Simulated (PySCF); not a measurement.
## CH5ClFPSi: property calculation

- system: CH5ClFPSi, SMILES FC(Cl)[SiH2]P
- method: PBE/6-31G*, RKS (PySCF 2.14.0)

The geometry comes from this level: GFN2-xTB.

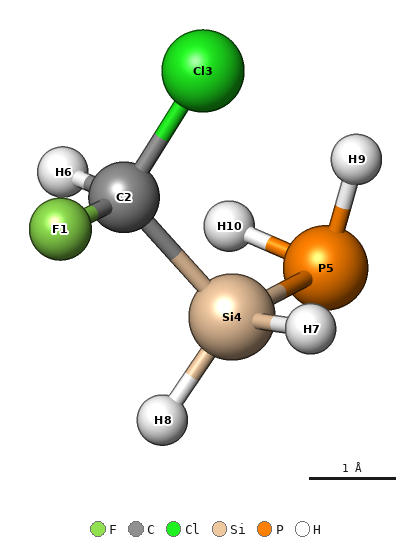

Figure 1. The input geometry (ball-and-stick view, seen at a tilt; atoms are numbered from 1 in the order of the input).

Input file (job.py)
```python
# FC(Cl)[SiH2]P
import numpy
from pyscf import gto, scf, dft, lo

molecule = gto.M(
    atom=[
    ('F', (-0.327190, -1.922190, 1.532570)),
    ('C', (-0.049300, -0.655700, 1.114720)),
    ('Cl', (1.652660, -0.296500, 1.527440)),
    ('Si', (-0.272700, -0.483840, -0.807370)),
    ('P', (0.036630, 1.640540, -1.441000)),
    ('H', (-0.667340, 0.012510, 1.722530)),
    ('H', (0.722270, -1.369520, -1.403950)),
    ('H', (-1.645180, -0.914460, -1.082090)),
    ('H', (1.238210, 1.796810, -0.769470)),
    ('H', (-0.688050, 2.192340, -0.393380)),
],
    max_memory=1860,
    spin=0,
    verbose=4,
    basis='6-31g*',
)

calc0 = dft.RKS(molecule)
calc0.xc = 'pbe'
calc0.grids.level = 0
calc0.conv_tol = 1e-10
calc0.kernel()
if not calc0.converged:
    calc0 = calc0.newton().run(calc0.mo_coeff, calc0.mo_occ)

etot = calc0.e_tot
print('E(%s) = %.9f' % ('PBE', etot))
dip = calc0.dip_moment()
pop, q = calc0.mulliken_pop()
quad = calc0.quad_moment()
occ = calc0.mo_coeff[:, calc0.mo_occ > 0]
iaos = lo.vec_lowdin(lo.iao.iao(molecule, occ), calc0.get_ovlp())
c = iaos.T @ calc0.get_ovlp() @ occ
pop_iao, q_iao = scf.hf.mulliken_pop(lo.iao.reference_mol(molecule), (c * calc0.mo_occ[calc0.mo_occ > 0]) @ c.T, numpy.eye(c.shape[0]), verbose=0)
print('IAO charges', numpy.round(q_iao, 4))
```

Hardware: 1 thread of Arm Neoverse V1, 24 GiB of memory available, shared host.

Launched with:
```bash
OMP_NUM_THREADS=1 python job.py
```

The program's output
```
PySCF version 2.14.0

[INPUT] num. atoms = 10
[INPUT] num. electrons = 66
[INPUT] charge = 0
[INPUT] spin (= nelec alpha-beta = 2S) = 0
[INPUT] symmetry False subgroup None
[INPUT] Mole.unit = angstrom
[INPUT] Symbol           X                Y                Z      unit          X                Y                Z       unit  Magmom
[INPUT]  1 F     -0.327190000000  -1.922190000000   1.532570000000 AA   -0.618299490696  -3.632412659378   2.896137566725 Bohr   0.0
[INPUT]  2 C     -0.049300000000  -0.655700000000   1.114720000000 AA   -0.093163497941  -1.239093419877   2.106515505575 Bohr   0.0
[INPUT]  3 Cl     1.652660000000  -0.296500000000   1.527440000000 AA    3.123074777024  -0.560303795934   2.886443271706 Bohr   0.0
[INPUT]  4 Si    -0.272700000000  -0.483840000000  -0.807370000000 AA   -0.515328314169  -0.914325088110  -1.525708181190 Bohr   0.0
[INPUT]  5 P      0.036630000000   1.640540000000  -1.441000000000 AA    0.069220667943   3.100171296394  -2.723095345498 Bohr   0.0
[INPUT]  6 H     -0.667340000000   0.012510000000   1.722530000000 AA   -1.261089831967   0.023640473818   3.255109941347 Bohr   0.0
[INPUT]  7 H      0.722270000000  -1.369520000000  -1.403950000000 AA    1.364892487990  -2.588017722114  -2.653080992583 Bohr   0.0
[INPUT]  8 H     -1.645180000000  -0.914460000000  -1.082090000000 AA   -3.108939625612  -1.728078951870  -2.044853742131 Bohr   0.0
[INPUT]  9 H      1.238210000000   1.796810000000  -0.769470000000 AA    2.339877784698   3.395478797880  -1.454087561069 Bohr   0.0
[INPUT] 10 H     -0.688050000000   2.192340000000  -0.393380000000 AA   -1.300226060007   4.142922171929  -0.743380462881 Bohr   0.0

nuclear repulsion = 352.370997649036
number of shells = 46
number of NR pGTOs = 227
number of NR cGTOs = 92
basis = 6-31g*
ecp = {}

******** <class 'pyscf.dft.rks.RKS'> ********
method = RKS
initial guess = minao
damping factor = 0
level_shift factor = 0
DIIS = <class 'pyscf.scf.diis.CDIIS'>
diis_start_cycle = 1
diis_space = 8
diis_damp = 0
SCF conv_tol = 1e-10
SCF conv_tol_grad = None
SCF max_cycles = 50
direct_scf = True
direct_scf_tol = 1e-13
XC library pyscf.dft.libxc version 7.0.0
    S. Lehtola, C. Steigemann, M. J.T. Oliveira, and M. A.L. Marques.,  SoftwareX 7, 1–5 (2018)
XC functionals = pbe
    J. P. Perdew, K. Burke, and M. Ernzerhof.,  Phys. Rev. Lett. 77, 3865 (1996)
    J. P. Perdew, K. Burke, and M. Ernzerhof.,  Phys. Rev. Lett. 78, 1396 (1997)
    J. P. Perdew, K. Burke, and M. Ernzerhof.,  Phys. Rev. Lett. 77, 3865 (1996)
    J. P. Perdew, K. Burke, and M. Ernzerhof.,  Phys. Rev. Lett. 78, 1396 (1997)
radial grids:
    Treutler-Ahlrichs [JCP 102, 346 (1995); DOI:10.1063/1.469408] (M4) radial grids

becke partition: Becke, JCP 88, 2547 (1988); DOI:10.1063/1.454033
pruning grids: <function nwchem_prune>
grids dens level: 0
symmetrized grids: False
atomic radii adjust function: <function treutler_atomic_radii_adjust>
small_rho_cutoff = 0
Set gradient conv threshold to 1e-05
Initial guess from minao.
tot grids = 10144
init E= -1231.58809519844
  HOMO = -0.27774660558797  LUMO = -0.053325667999383  gap/eV = 6.10680
cycle= 1 E= -1231.28077936246  delta_E= 0.307  |g|= 0.491  |ddm|= 2.97
  HOMO = -0.198983284863686  LUMO = -0.0279478903013937  gap/eV = 4.65411
cycle= 2 E= -1231.16750539039  delta_E= 0.113  |g|= 0.958  |ddm|=  1.2
  HOMO = -0.22429848768861  LUMO = -0.0173312828101619  gap/eV = 5.63186
cycle= 3 E= -1231.32537570502  delta_E= -0.158  |g|= 0.0992  |ddm|= 0.777
  HOMO = -0.235497868449498  LUMO = -0.0281536067319905  gap/eV = 5.64212
cycle= 4 E= -1231.32781884316  delta_E= -0.00244  |g|= 0.0265  |ddm|= 0.157
  HOMO = -0.23427846706045  LUMO = -0.0272154534730888  gap/eV = 5.63447
cycle= 5 E= -1231.32802594715  delta_E= -0.000207  |g|= 0.00799  |ddm|= 0.0503
  HOMO = -0.234066226390984  LUMO = -0.0265668946837296  gap/eV = 5.64634
cycle= 6 E= -1231.32804583594  delta_E= -1.99e-05  |g|= 0.00372  |ddm|= 0.0164
  HOMO = -0.234161567575425  LUMO = -0.026728940666203  gap/eV = 5.64453
cycle= 7 E= -1231.32804944468  delta_E= -3.61e-06  |g|= 0.000633  |ddm|= 0.00463
  HOMO = -0.234161190308806  LUMO = -0.0267434214285616  gap/eV = 5.64412
cycle= 8 E= -1231.32804956651  delta_E= -1.22e-07  |g|= 0.000172  |ddm|= 0.00106
  HOMO = -0.234157606815879  LUMO = -0.0267364170668678  gap/eV = 5.64422
cycle= 9 E= -1231.32804957595  delta_E= -9.44e-09  |g|= 2.87e-05  |ddm|= 0.000271
  HOMO = -0.234156838939238  LUMO = -0.0267378475506188  gap/eV = 5.64416
cycle= 10 E= -1231.32804957623  delta_E= -2.76e-10  |g|= 7.23e-06  |ddm|= 5.59e-05
  HOMO = -0.234157325918576  LUMO = -0.0267375695733296  gap/eV = 5.64418
cycle= 11 E= -1231.32804957624  delta_E= -1.48e-11  |g|= 3.92e-06  |ddm|= 1.96e-05
  HOMO = -0.234157075944534  LUMO = -0.0267378239742562  gap/eV = 5.64417
```

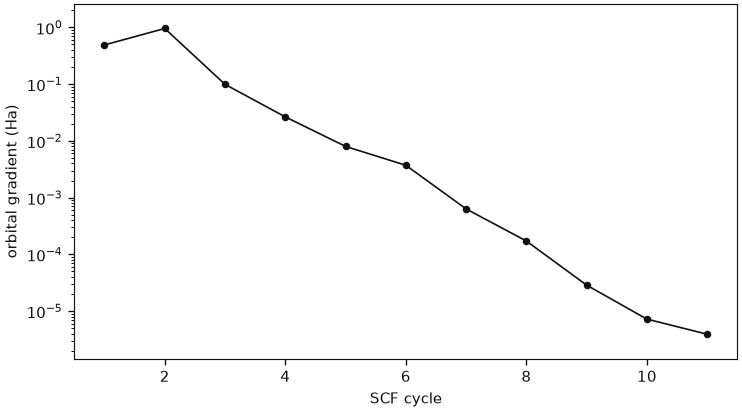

Figure 2. Convergence of the self-consistent field: orbital gradient against the SCF cycle. The residual falls almost steadily, with no more than small rises.

```
Extra cycle  E= -1231.32804957624  delta_E= 8.19e-12  |g|= 5.4e-06  |ddm|= 1.56e-05
converged SCF energy = -1231.32804957624
E(PBE) = -1231.328049576
Dipole moment(X, Y, Z, Debye): -1.08273,  0.76978, -0.00638
 ** Mulliken pop  **
pop of  0 F 1s            1.99716
pop of  0 F 2s            0.93343
pop of  0 F 3s            1.03581
pop of  0 F 2px           1.16810
pop of  0 F 2py           0.95948
pop of  0 F 2pz           1.16552
pop of  0 F 3px           0.71497
pop of  0 F 3py           0.55296
pop of  0 F 3pz           0.70699
pop of  0 F 3dxy          0.00403
pop of  0 F 3dyz          0.00479
pop of  0 F 3dz^2         0.00252
pop of  0 F 3dxz          0.00056
pop of  0 F 3dx2-y2       0.00504
pop of  1 C 1s            1.99644
pop of  1 C 2s            0.69499
pop of  1 C 3s            0.61756
pop of  1 C 2px           0.59188
pop of  1 C 2py           0.56899
pop of  1 C 2pz           0.76233
pop of  1 C 3px           0.26254
pop of  1 C 3py           0.17203
pop of  1 C 3pz           0.35369
pop of  1 C 3dxy          0.01897
pop of  1 C 3dyz          0.01734
pop of  1 C 3dz^2         0.00974
pop of  1 C 3dxz          0.00856
pop of  1 C 3dx2-y2       0.01829
pop of  2 Cl 1s           1.99967
pop of  2 Cl 2s           1.99652
pop of  2 Cl 3s           1.41893
pop of  2 Cl 4s           0.52578
pop of  2 Cl 2px          1.98809
pop of  2 Cl 2py          1.99149
pop of  2 Cl 2pz          1.99136
pop of  2 Cl 3px          1.00767
pop of  2 Cl 3py          1.30035
pop of  2 Cl 3pz          1.29741
pop of  2 Cl 4px          0.27173
pop of  2 Cl 4py          0.62114
pop of  2 Cl 4pz          0.61324
pop of  2 Cl 3dxy         0.00481
pop of  2 Cl 3dyz         0.00060
pop of  2 Cl 3dz^2        0.00399
pop of  2 Cl 3dxz         0.00745
pop of  2 Cl 3dx2-y2      0.00966
pop of  3 Si 1s           1.99967
pop of  3 Si 2s           1.99554
pop of  3 Si 3s           1.03441
pop of  3 Si 4s           0.25352
pop of  3 Si 2px          1.98693
pop of  3 Si 2py          1.98588
pop of  3 Si 2pz          1.98544
pop of  3 Si 3px          0.70274
pop of  3 Si 3py          0.66068
pop of  3 Si 3pz          0.60047
pop of  3 Si 4px          0.19319
pop of  3 Si 4py          0.10237
pop of  3 Si 4pz          0.09612
pop of  3 Si 3dxy         0.02909
pop of  3 Si 3dyz         0.02360
pop of  3 Si 3dz^2        0.04389
pop of  3 Si 3dxz         0.01866
pop of  3 Si 3dx2-y2      0.02996
pop of  4 P 1s            1.99964
pop of  4 P 2s            1.99787
pop of  4 P 3s            1.22018
pop of  4 P 4s            0.59683
pop of  4 P 2px           1.98787
pop of  4 P 2py           1.98783
pop of  4 P 2pz           1.98932
pop of  4 P 3px           0.75937
pop of  4 P 3py           0.79349
pop of  4 P 3pz           0.92410
pop of  4 P 4px           0.15647
pop of  4 P 4py           0.25022
pop of  4 P 4pz           0.45252
pop of  4 P 3dxy          0.00508
pop of  4 P 3dyz          0.01437
pop of  4 P 3dz^2         0.00918
pop of  4 P 3dxz          0.03468
pop of  4 P 3dx2-y2       0.01882
pop of  5 H 1s            0.52739
pop of  5 H 2s            0.27155
pop of  6 H 1s            0.50622
pop of  6 H 2s            0.48743
pop of  7 H 1s            0.50627
pop of  7 H 2s            0.50496
pop of  8 H 1s            0.50596
pop of  8 H 2s            0.41394
pop of  9 H 1s            0.50720
pop of  9 H 2s            0.43449
 ** Mulliken atomic charges  **
charge of    0F =     -0.25135
charge of    1C =     -0.09334
charge of    2Cl =     -0.04989
charge of    3Si =      0.25783
charge of    4P =     -0.19784
charge of    5H =      0.20106
charge of    6H =      0.00634
charge of    7H =     -0.01123
charge of    8H =      0.08010
charge of    9H =      0.05830
Traceless quadrupole moment (Debye*A):

IAO charges [-0.2506 -0.0923 -0.0922  0.5119 -0.0918  0.1588 -0.074  -0.0871  0.0147
  0.0027]
```

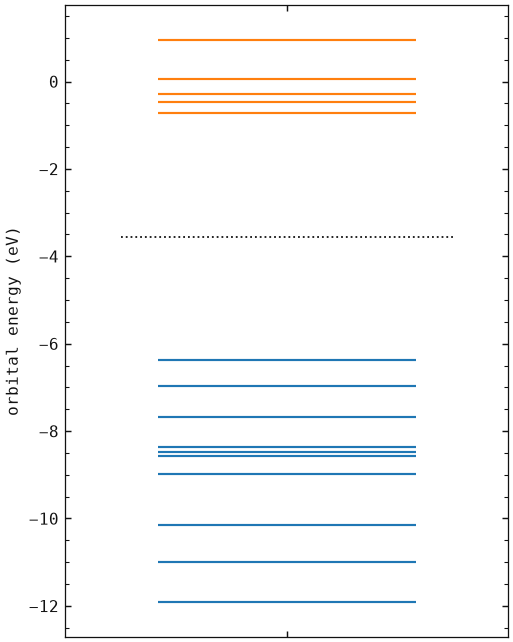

Figure 3. Orbital energies near the frontier; the dotted line parts filled from empty levels, and levels within 0.02 eV of each other stand side by side. Highest filled −6.37 eV, lowest empty −0.73 eV, 5.64 eV apart.

Summary

- outcome: converged
- total energy: −1231.328050 hartree
- basis functions: 92
- HOMO: −6.37 eV
- LUMO: −0.73 eV
- dipole moment: 1.33 D
- wall time: 3.6 s
- peak memory: 0.23 GiB
